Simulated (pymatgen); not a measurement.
# What a change of the lattice constants does to the lines of MnH₂O₂

Pyrochroite (MnH₂O₂), trigonal, space group P3̄m1 (No. 164), a = 3.250 Å and c = 4.480 Å. Kinematic patterns for Cu Kα radiation (1.5418 Å), computed for this cell and for copies with all axes scaled by −1.0 % and +1.0 %.

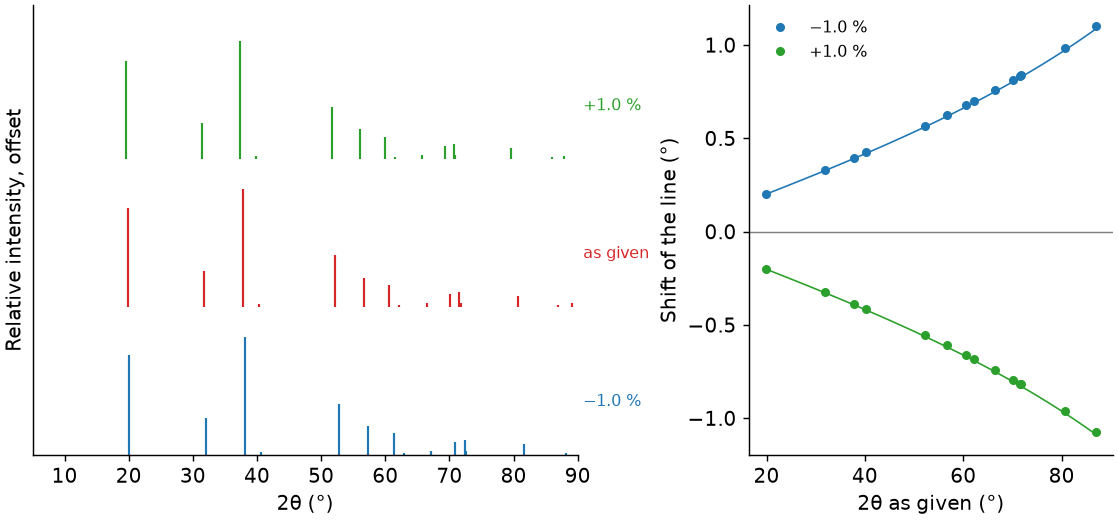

When every axis shrinks by 1.0 %, (001) at 19.82° moves by 0.20° and (004) at 87.00° by 1.10°. Differentiating Bragg's law gives Δ(2θ) = −2 tan θ · Δd/d (the curves on the right), so the same strain shifts lines at high angles most. That's why lattice constants are best taken from them.

Run times and hardware (pymatgen, X-ray powder pattern, MnH2O2): 3 runs, 1.2 s each, on 1 thread of Intel Xeon Platinum 8488C (Sapphire Rapids), shared host.
